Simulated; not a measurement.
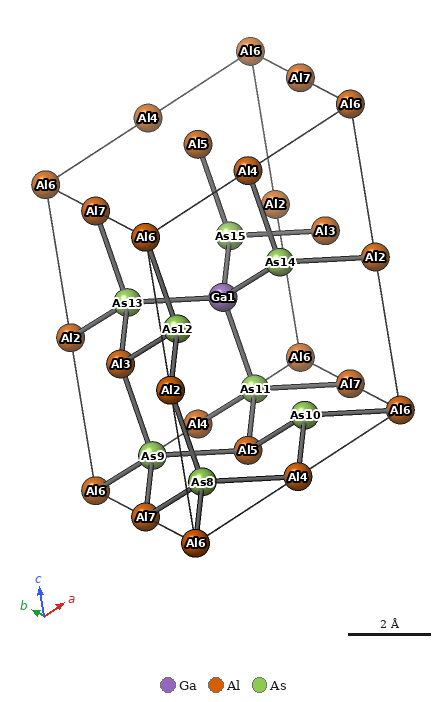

Figure 1. The starting structure (ball-and-stick view of the cell of the calculation, seen slightly off an axis; atoms are numbered from 1 in the order of the input). An atom can appear more than once, as a periodic image.

# Al₆GaAs₈: geometry relaxation (part 1 of 2)

System: Al₆GaAs₈ (defect cell, 15 atoms in the cell).
Method: DFT PBEsol, scalar-relativistic, plane waves, PAW, no spin polarisation.

The structure derives from a Materials Project entry. It belongs to a series of runs on one base structure; here: Ga after trading places with the vacancy, charge +0, atoms relaxed. Figures and captions count atoms from 1; the log counts them from 0 in places.

Input file
```yaml
crystal:
  lattice:
    - [0.0, 5.675801601, -5.675801601]
    - [5.675801601, 5.675801601, 0.0]
    - [5.675801601, 0.0, -5.675801601]
  atoms:
    - { symbol: Ga, position: [0.5, -0.5, 0.5] }
    - { symbol: Al, position: [0.0, 0.0, 0.5] }
    - { symbol: Al, position: [0.0, 0.5, 0.5] }
    - { symbol: Al, position: [0.5, 0.0, 0.0] }
    - { symbol: Al, position: [0.5, 0.5, 0.0] }
    - { symbol: Al, position: [0.0, 0.0, 0.0] }
    - { symbol: Al, position: [0.0, 0.5, 0.0] }
    - { symbol: As, position: [0.125, 0.125, 0.125] }
    - { symbol: As, position: [0.125, 0.625, 0.125] }
    - { symbol: As, position: [0.625, 0.125, 0.125] }
    - { symbol: As, position: [0.625, 0.625, 0.125] }
    - { symbol: As, position: [0.125, 0.125, 0.625] }
    - { symbol: As, position: [0.125, 0.625, 0.625] }
    - { symbol: As, position: [0.625, 0.125, 0.625] }
    - { symbol: As, position: [0.625, 0.625, 0.625] }
basis:
  ecutwfc: 420
  xc_grid: 2
kpoints:
  mp_grid: { grid: [2, 2, 2], shift: [0.0, 0.0, 0.0] }
hamiltonian:
  xc: pbesol
scf:
  occupations: { method: gaussian, width: 0.02 }
output:
  forces: true
  stress: false
  eigenvalues: true
relax:
  adjacent_minimum: "off"
  f_tol: 0.02
  max_steps: 60
```

Machine: 4 threads of Intel Xeon (Sapphire Rapids), 32 GiB of memory available, shared host.

Run as:
```bash
dft run input.yaml --threads 4 --pin off --max-ram 10240MiB --backend cpu --events-out ev --progress --plain --runs-dir out
```

Log
```
Engine: dft, x86_64-unknown-linux-gnu
Pseudopotentials: kind: paw
Pseudopotential: Ga, paw, valence charge 13, recommended cutoff 420 eV (normal), Ga.paw
Pseudopotential: Al, paw, valence charge 3, recommended cutoff 420 eV (normal), Al.paw
Pseudopotential: As, paw, valence charge 15, recommended cutoff 420 eV (normal), As.paw
Functional definition: PBEsol
  exchange = pbesol_x
  correlation = pbesol_c
Crystal: 15 atoms, lattice volume = 365.689 Å³
Basis set: ecut = 420 eV, 7119 PW (Γ), exchange–correlation on 108×108×108 points (8 copies of the dense FFT grid, shifted against one another)
Bands: 91, of which v1, the nominal top of the filled ones, is band 76 counted from 1 (75 counted from 0)
Symmetry: 4 space group operations
Space group: Imm2 (ITA 44), of the structure as read, at distance tolerance 7.2e-5 Å
k-points: 5 of 8
Non-local potential: Ga, projectors of the file, l = 0: 2, l = 1: 2, l = 2: 3, l = 3: 1
Non-local potential: Al, projectors of the file, l = 0: 2, l = 1: 2, l = 2: 1
Non-local potential: As, projectors of the file, l = 0: 2, l = 1: 2, l = 2: 3, l = 3: 1
PAW form: soft (Blöchl's): semilocal exchange-correlation on the pseudo side does not see the compensation charge
PAW frozen core: Ga, regenerated for the run's functional, and the local potential with it (the file was generated under x = pbe(κ = 0.804, μ = 0.2195149727645171), c = pbe(β = 0.06672455060314922))
PAW frozen core: Al, regenerated for the run's functional, and the local potential with it (the file was generated under x = pbe(κ = 0.804, μ = 0.2195149727645171), c = pbe(β = 0.06672455060314922))
PAW frozen core: As, regenerated for the run's functional, and the local potential with it (the file was generated under x = pbe(κ = 0.804, μ = 0.2195149727645171), c = pbe(β = 0.06672455060314922))
PAW one-centre angular grid: Ga, 590 points (default); XC on 64 Gauss nodes
PAW one-centre angular grid: Al, 110 points (default); XC on 64 Gauss nodes
PAW one-centre angular grid: As, 590 points (default); XC on 64 Gauss nodes
Initial density: superposition of atomic densities (neutral atoms: chi_scale 0, normalization atom), corrected by the library's trained network
Initial wavefunctions: pseudopotential atomic-orbital guess
Functional: x = pbesol(κ = 0.804, μ = 0.12345679012345678), c = pbesol(β = 0.046)
SCF iter   1: F=—  HF=-45397.015594 eV  |F-HF|=—  |Δ(HF+E_count)|=         —  Δρ=2.39e-3  dr2=4.50e-2  ethr=1.77e-3  ⟨swp⟩=6.8  Hψ=1762  notcnv=0  defer=9
preconditioner: auto → LDOS  [insulator: Δε(μ)=0.197 eV  Ē_g=9.553 eV  σ=0.020 eV  W_gap=0.53  n_scr=64 (ndim 8)  ℏωp=16.4 eV  f_vac=0.014  D(μ)=16.40/eV (n_scr^D=136)  ε∞_Penn≈3.9  β→1.0]
SCF iter   2: F=—  HF=-45396.997619 eV  |F-HF|=—  |Δ(HF+E_count)|=   1.80e-2  Δρ=1.10e-3  dr2=5.91e-3  ethr=2.98e-5  ⟨swp⟩=3.0  Hψ=971  notcnv=0  defer=43
SCF iter   3: F=—  HF=-45396.996346 eV  |F-HF|=—  |Δ(HF+E_count)|=   1.27e-3  Δρ=4.50e-4  dr2=1.74e-3  ethr=3.91e-6  ⟨swp⟩=2.6  Hψ=830  notcnv=0  defer=43
SCF iter   4: F=—  HF=-45396.995883 eV  |F-HF|=—  |Δ(HF+E_count)|=   4.62e-4  Δρ=1.83e-4  dr2=2.57e-4  ethr=1.15e-6  ⟨swp⟩=2.0  Hψ=590  notcnv=0  defer=43
SCF iter   5: F=—  HF=-45396.995823 eV  |F-HF|=—  |Δ(HF+E_count)|=   6.06e-5  Δρ=8.08e-5  dr2=4.51e-5  ethr=1.70e-7  ⟨swp⟩=2.0  Hψ=590  notcnv=0  defer=43
SCF iter   6: F=—  HF=-45396.995821 eV  |F-HF|=—  |Δ(HF+E_count)|=   1.41e-6  Δρ=4.86e-5  dr2=2.03e-5  ethr=6.62e-9  ⟨swp⟩=11.4  Hψ=2046  notcnv=0
SCF iter   7: F=-45396.995813 eV  HF=-45396.995819 eV  |F-HF|=5.70e-6  |Δ(HF+E_count)|=   2.41e-6  Δρ=2.92e-5  dr2=7.35e-6  ethr=6.62e-9  ⟨swp⟩=6.0  Hψ=1706  notcnv=0
SCF 1 converged in 7 iterations: F = -45396.995813 eV  dr2 = 7.35e-6
  greatest PAW one-centre occupation: 0.999 electrons in one spin orbital (limit 2), on the As atom at site 14 (counted from 0), in its partial waves of l = 2
relax step   1: F+E_penalty+E_count = -45396.99581318 eV  Δ(F+E_penalty+E_count) = +0.000e0 eV  max|allowed force component| = 8.186e-2 eV/Å  Δτ_max = 0.0000 Å  (7 SCF iters, dr2 threshold 1.00e-5 eV, accepted)
Initial density: handed on by an earlier stage of this run
Initial wavefunctions: those handed on with the density
iter 1 solved again at ethr=3.24e-6 eV; its pass at ethr=3.10e-3 eV (dr2=4.89e-3 eV) is discarded
SCF iter   1: F=—  HF=-45397.008028 eV  |F-HF|=—  |Δ(HF+E_count)|=         —  Δρ=1.53e-3  dr2=5.09e-3  ethr=3.24e-6  ⟨swp⟩=2.0  Hψ=1264  notcnv=0  defer=43
preconditioner: auto → LDOS  [insulator: Δε(μ)=0.184 eV  Ē_g=9.544 eV  σ=0.020 eV  W_gap=0.50  n_scr=64 (ndim 8)  ℏωp=16.4 eV  f_vac=0.011  D(μ)=14.44/eV (n_scr^D=112)  ε∞_Penn≈3.9  β→1.0]
SCF iter   2: F=—  HF=-45397.007248 eV  |F-HF|=—  |Δ(HF+E_count)|=   7.80e-4  Δρ=3.40e-4  dr2=8.09e-4  ethr=3.24e-6  ⟨swp⟩=2.0  Hψ=623  notcnv=0  defer=43
SCF iter   3: F=—  HF=-45397.007175 eV  |F-HF|=—  |Δ(HF+E_count)|=   7.35e-5  Δρ=1.89e-4  dr2=5.12e-4  ethr=5.35e-7  ⟨swp⟩=2.0  Hψ=797  notcnv=0  defer=43
SCF iter   4: F=—  HF=-45397.007077 eV  |F-HF|=—  |Δ(HF+E_count)|=   9.82e-5  Δρ=1.06e-4  dr2=8.60e-5  ethr=3.39e-7  ⟨swp⟩=2.0  Hψ=522  notcnv=0  defer=43
SCF iter   5: F=—  HF=-45397.006879 eV  |F-HF|=—  |Δ(HF+E_count)|=   1.97e-4  Δρ=6.22e-5  dr2=3.69e-5  ethr=5.69e-8  ⟨swp⟩=2.0  Hψ=533  notcnv=0  defer=43
SCF iter   6: F=—  HF=-45397.006875 eV  |F-HF|=—  |Δ(HF+E_count)|=   4.31e-6  Δρ=3.62e-5  dr2=1.46e-5  ethr=2.45e-8  ⟨swp⟩=2.0  Hψ=518  notcnv=0  defer=43
SCF iter   7: F=—  HF=-45397.006873 eV  |F-HF|=—  |Δ(HF+E_count)|=   1.92e-6  Δρ=2.16e-5  dr2=5.55e-6  ethr=9.65e-9  ⟨swp⟩=2.0  Hψ=513  notcnv=0  defer=43
SCF iter   8: F=—  HF=-45397.006872 eV  |F-HF|=—  |Δ(HF+E_count)|=   8.08e-7  Δρ=1.19e-5  dr2=1.68e-6  ethr=3.68e-9  ⟨swp⟩=2.0  Hψ=498  notcnv=0  defer=43
SCF iter   9: F=-45397.006872 eV  HF=-45397.006872 eV  |F-HF|=1.98e-7  |Δ(HF+E_count)|=   2.72e-7  Δρ=4.64e-6  dr2=2.45e-7  ethr=2.77e-10  ⟨swp⟩=10.4  Hψ=1939  notcnv=0
SCF 2 converged in 9 iterations: F = -45397.006872 eV  dr2 = 2.45e-7
  greatest PAW one-centre occupation: 0.999 electrons in one spin orbital (limit 2), on the As atom at site 13 (counted from 0), in its partial waves of l = 2
relax step   2: F+E_penalty+E_count = -45397.00687179 eV  Δ(F+E_penalty+E_count) = -1.106e-2 eV  max|allowed force component| = 2.281e-2 eV/Å  Δτ_max = 0.0294 Å  (9 SCF iters, dr2 threshold 4.19e-7 eV, accepted)
SCF iter   1: F=—  HF=-45397.008840 eV  |F-HF|=—  |Δ(HF+E_count)|=         —  Δρ=1.39e-3  dr2=3.43e-3  ethr=2.50e-5  ⟨swp⟩=3.6  Hψ=792  notcnv=0  defer=43
preconditioner: auto → LDOS  [insulator: Δε(μ)=0.162 eV  Ē_g=9.534 eV  σ=0.020 eV  W_gap=0.50  n_scr=64 (ndim 8)  ℏωp=16.4 eV  f_vac=0.011  D(μ)=14.12/eV (n_scr^D=112)  ε∞_Penn≈3.9  β→1.0]
SCF iter   2: F=—  HF=-45397.008459 eV  |F-HF|=—  |Δ(HF+E_count)|=   3.82e-4  Δρ=2.83e-4  dr2=6.32e-4  ethr=2.27e-6  ⟨swp⟩=2.0  Hψ=732  notcnv=0  defer=43
SCF iter   3: F=—  HF=-45397.008347 eV  |F-HF|=—  |Δ(HF+E_count)|=   1.12e-4  Δρ=1.49e-4  dr2=2.29e-4  ethr=4.18e-7  ⟨swp⟩=2.0  Hψ=590  notcnv=0  defer=43
SCF iter   4: F=—  HF=-45397.008298 eV  |F-HF|=—  |Δ(HF+E_count)|=   4.89e-5  Δρ=6.76e-5  dr2=3.49e-5  ethr=1.51e-7  ⟨swp⟩=2.0  Hψ=541  notcnv=0  defer=43
SCF iter   5: F=—  HF=-45397.008144 eV  |F-HF|=—  |Δ(HF+E_count)|=   1.55e-4  Δρ=4.19e-5  dr2=1.45e-5  ethr=2.31e-8  ⟨swp⟩=2.0  Hψ=524  notcnv=0  defer=43
SCF iter   6: F=—  HF=-45397.008143 eV  |F-HF|=—  |Δ(HF+E_count)|=   1.17e-6  Δρ=2.77e-5  dr2=7.66e-6  ethr=9.62e-9  ⟨swp⟩=2.0  Hψ=525  notcnv=0  defer=43
SCF iter   7: F=—  HF=-45397.008141 eV  |F-HF|=—  |Δ(HF+E_count)|=   1.15e-6  Δρ=1.57e-5  dr2=2.82e-6  ethr=5.07e-9  ⟨swp⟩=2.0  Hψ=525  notcnv=0  defer=43
SCF iter   8: F=—  HF=-45397.008141 eV  |F-HF|=—  |Δ(HF+E_count)|=   3.97e-7  Δρ=8.70e-6  dr2=9.60e-7  ethr=1.87e-9  ⟨swp⟩=2.0  Hψ=488  notcnv=0  defer=43
SCF iter   9: F=—  HF=-45397.008141 eV  |F-HF|=—  |Δ(HF+E_count)|=   1.59e-7  Δρ=4.95e-6  dr2=2.45e-7  ethr=6.36e-10  ⟨swp⟩=2.0  Hψ=590  notcnv=0  defer=43
SCF iter  10: F=-45397.008141 eV  HF=-45397.008141 eV  |F-HF|=1.42e-8  |Δ(HF+E_count)|=   5.22e-8  Δρ=1.90e-6  dr2=2.87e-8  ethr=6.62e-11  ⟨swp⟩=11.2  Hψ=1839  notcnv=0
SCF 3 converged in 10 iterations: F = -45397.008141 eV  dr2 = 2.87e-8
relax step   3: F+E_penalty+E_count = -45397.00814073 eV  Δ(F+E_penalty+E_count) = -1.269e-3 eV  max|allowed force component| = 1.693e-2 eV/Å  Δτ_max = 0.0261 Å  (10 SCF iters, accepted)
```

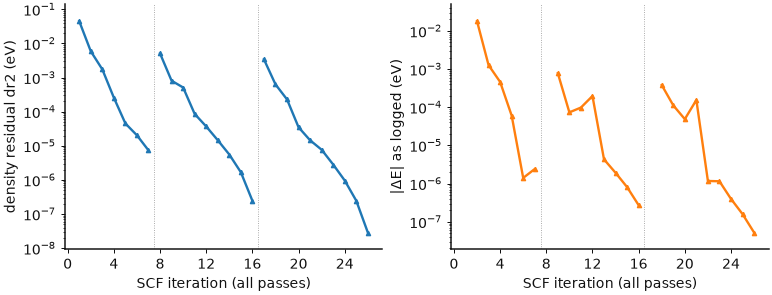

Figure 2. Convergence of the self-consistent field: density residual dr2 and size of the energy change against the SCF iteration. The dotted lines part the SCF passes of the relaxation: geometry steps, rejected trials and re-solves on a re-selected basis. The passes take 7, 9 and 10 iterations.

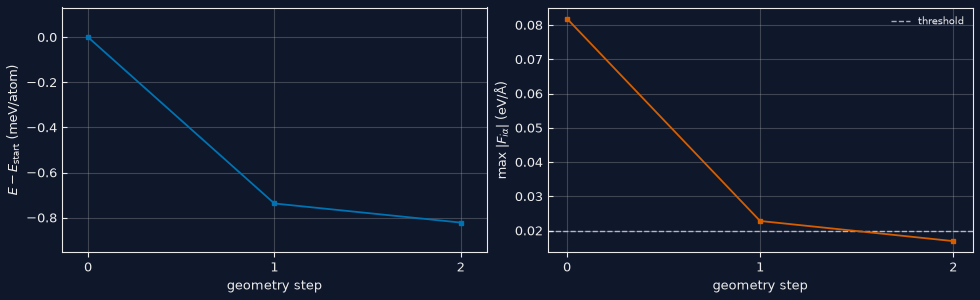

Figure 3. Progress of the relaxation, step by step (the first geometry is step 0 here and step 1 in the log).

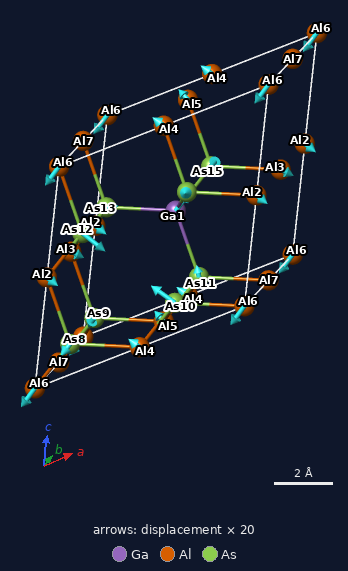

Figure 4. The starting structure with the displacements as teal arrows, magnified 20 times (ball-and-stick view of the cell of the calculation, seen slightly off an axis). Over 2 geometry steps the energy falls by 0.8 meV per atom. Largest force component: 0.082 eV/Å at the start, 0.017 eV/Å at the end. The largest moves, 0.051 Å, are those of As10 and As12. By element the largest moves are As 0.051 Å, Al 0.043 Å, Ga 0.042 Å. The cell stays as it was. Among the contacts that change: Al2–As14 2.458 → 2.475 Å, Ga1–As14 2.458 → 2.468 Å, Al2–As12 2.458 → 2.463 Å, Al2–As8 2.458 → 2.453 Å. Among the angles that change: As10–Al6–As12 109.5° → 112.4°, As14–Ga1–As15 109.5° → 111.8°. (Atoms are counted from 1 in the order of the input.)

```
SCF converged after 10 iterations
Free energy (F): -45397.008141 eV
Harris-Foulkes:  -45397.008141 eV  (|F-HF|=1.42e-8)
Internal energy: -45397.005318 eV  (E = F + TS)
E sigma→0 (E₀):  -45397.006729 eV
Entropy (-TS):   -0.002823 eV (-0.188 meV/atom)
Fermi energy:    6.022761 eV
--- Per-component energies (eV) ---
  E_band       = -2318.334686
  E_kinetic    = 1074.843777
  E_local      = -19472.481002  (includes V_loc(G=0)·N_el)
  E_nonlocal   = -4857.288101
  E_hartree    = 10192.278719
  E_xc         = -928.108251
  E_vxc        = -859.095203  (∫ρ·V_xc dr)
  E_paw        = -19024.550698  (= ΣΔE_a)
  E_vpaw       = 1411.123695  (= ΣTr[D̂ρ^β])
  E_aug_tail   = -0.000087  (compensation charges beyond the density's cutoff)
  E_ewald      = -12390.408916
  E_core_change = 8.709241  (= ΣΔE_core)
  E_smearing   = -0.002823  (= −TS)
  E_closure    = -0.000000  (closes the sum)
  Σ components = -45397.008141   (vs F -45397.008141, Δ=0.00e0)
```

The PBEsol relaxation behind this (15 atoms in its input) took 7.7 s of wall time on 4 threads of Intel Xeon Platinum 8488C (Sapphire Rapids). The machine was shared, and the program was a development build.
